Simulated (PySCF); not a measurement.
**OF2 (oxygen difluoride) at HF/cc-pVDZ**

What is the vertical ionisation energy of OF2 (oxygen difluoride) at HF/cc-pVDZ? 

The results are computed with PySCF 2.14.0.

**The experiment to reproduce.**

NIST CCCBDB quotes, for the gas: dipole moment 0.3 D.

The results are compared with them further down.

**1. The system as given**

OF2: 3 atoms, total charge 0, spin state singlet. As SMILES, `FOF`. Geometry: relaxed at PBE0-D4/def2-TZVP.

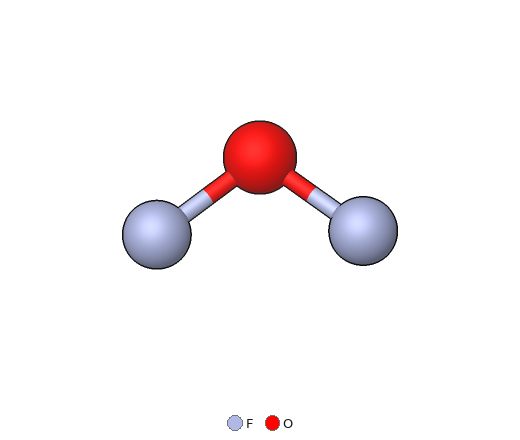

The structure, seen from a chosen angle (fluorine light blue, oxygen red).

**2. A single-point energy at HF/cc-pVDZ**

The input, calc.py:

```python
from pyscf import gto, scf

mol = gto.Mole()
mol.atom = 'F 0.953290 -0.339960 0.488270; O 0.000520 0.563910 0.062040; F -0.953810 -0.223960 -0.550310'
mol.charge = 0
mol.verbose = 3
mol.max_memory = 1860
mol.basis = 'cc-pvdz'
mol.spin = 0
mol.build()

hf = scf.RHF(mol)
hf.conv_tol = 1e-10
hf.kernel()
if not hf.converged:
    hf = hf.newton().run(hf.mo_coeff, hf.mo_occ)

e_tot = hf.e_tot
print('E = %.10f Eh' % e_tot)
```

The run is started by

```
OMP_NUM_THREADS=1 python calc.py
```

Standard output:

```text
converged SCF energy = -273.466884436528
E = -273.4668844365 Eh
```

Run time: 0.56 s. Hardware: 1 thread of Arm Neoverse V2, shared host; peak memory 0.1 GiB.

**3. The doublet cation**

The input, calc.py:

```python
from pyscf import gto, scf

system = gto.M(
    atom='''
F      1.801457    -0.642431     0.922697
O      0.000983     1.065635     0.117239
F     -1.802440    -0.423223    -1.039935
''',
    charge=1,
    spin=1,
    verbose=4,
    max_memory=1860,
    unit='bohr',
    basis='cc-pvdz',
)

mf = scf.UHF(system)
mf.conv_tol = 1e-10
mf.kernel()
if not mf.converged:
    mf = mf.newton().run(mf.mo_coeff, mf.mo_occ)

etot = mf.e_tot
print(f'total energy: {etot:.8f} hartree')
```

The run is started by

```
OMP_NUM_THREADS=1 python calc.py
```

Standard output:

```text
PySCF version 2.14.0

[INPUT] num. atoms = 3
[INPUT] num. electrons = 25
[INPUT] charge = 1
[INPUT] spin (= nelec alpha-beta = 2S) = 1
[INPUT] symmetry False subgroup None
[INPUT] Mole.unit = bohr
[INPUT] Symbol           X                Y                Z      unit          X                Y                Z       unit  Magmom
[INPUT]  1 F      0.953289990852  -0.339959844789   0.488270224984 AA    1.801457000000  -0.642431000000   0.922697000000 Bohr   0.0
[INPUT]  2 O      0.000520181198   0.563909757159   0.062040207031 AA    0.000983000000   1.065635000000   0.117239000000 Bohr   0.0
[INPUT]  3 F     -0.953810172051  -0.223959966737  -0.550309902838 AA   -1.802440000000  -0.423223000000  -1.039935000000 Bohr   0.0

nuclear repulsion = 74.8993295926173
number of shells = 15
number of NR pGTOs = 78
number of NR cGTOs = 42
basis = cc-pvdz
ecp = {}

[... 109 lines left out ...]
converged SCF energy = -273.000523157238  <S^2> = 1.1302078  2S+1 = 2.3496449
total energy: -273.00052316 hartree
```

Wall time 0.64 s (1 thread of Arm Neoverse V2, shared host); peak memory 0.1 GiB.

**4. Summary of results**

Level: HF/cc-pVDZ.

```
                                          quantity          value
                         singlet OF2: total energy  -273.46688 Eh
                        singlet OF2: dipole moment         0.39 D
                          singlet OF2: HOMO energy      -15.57 eV
                          singlet OF2: LUMO energy        4.14 eV
                        singlet OF2: HOMO–LUMO gap       19.71 eV
                      doublet cation: total energy  -273.00052 Eh
doublet cation: HOMO energy (highest over α and β)      -28.58 eV
 doublet cation: LUMO energy (lowest over α and β)       -9.61 eV
                              doublet cation: ⟨S²⟩          1.130
vertical ionisation energy (to the doublet cation)      12.690 eV
```

**Reading.** Removing an electron at fixed nuclei costs 12.69 eV (293 kcal/mol). The negative HOMO energy of the first species, 15.57 eV, lies 2.88 eV above that difference. Mulliken charges (singlet OF2) run from -0.11 on F1 to +0.22 on O2; they depend strongly on the basis. At HF/cc-pVDZ: Experiment gives 0.30 D for the dipole moment (NIST CCCBDB), so the computed value is 0.09 D (30 %) too high. ⟨S²⟩ (doublet cation) is 1.13 where a pure doublet has 0.75: the reference is spin-contaminated.
